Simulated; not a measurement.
# Thermal expansion of BaS

BaS, cubic, space group Fm3̄m (No. 225), with a = 6.511 Å. Computed with RPBE phonons in the quasi-harmonic approximation.

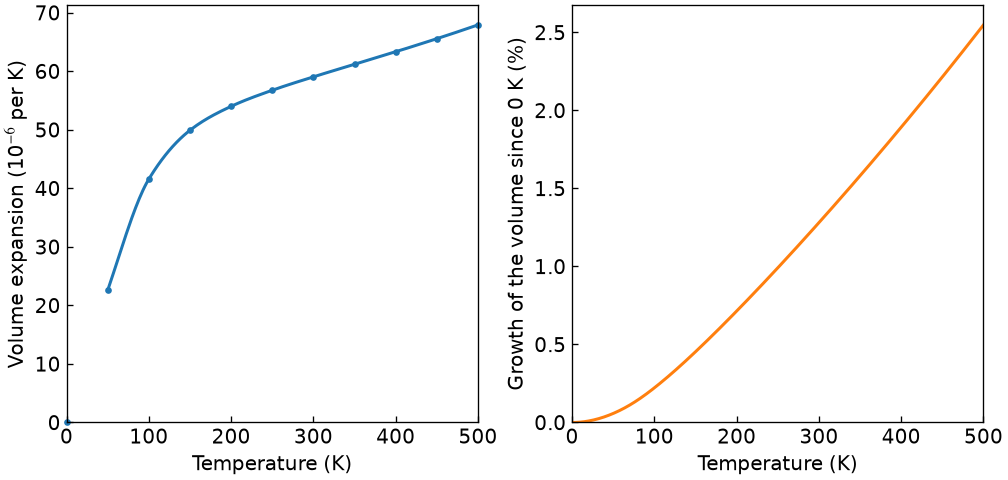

At 300 K the volume grows by 59.0 × 10⁻⁶ per kelvin, which is 19.7 × 10⁻⁶ for a length. From 0 to 500 K the volume grows by 2.55 % in all. The quasi-harmonic approximation behind this lets the phonons depend on the volume and on nothing else, which fails near melting.

Wall times in the study that this comes from, which may hold more runs than are used here (unnamed code, RPBE, BaS, 2 atoms, k-mesh 8×8×8), all on 4 threads of Arm Neoverse V1, shared host:

| run | cutoff | q-mesh | wall time |
| --- | --- | --- | --- |
| cell relaxation | 420 eV | – | 3.1 s |
| DFPT phonons and thermal expansion | 487.2 eV | 4×4×4 | 17 min |
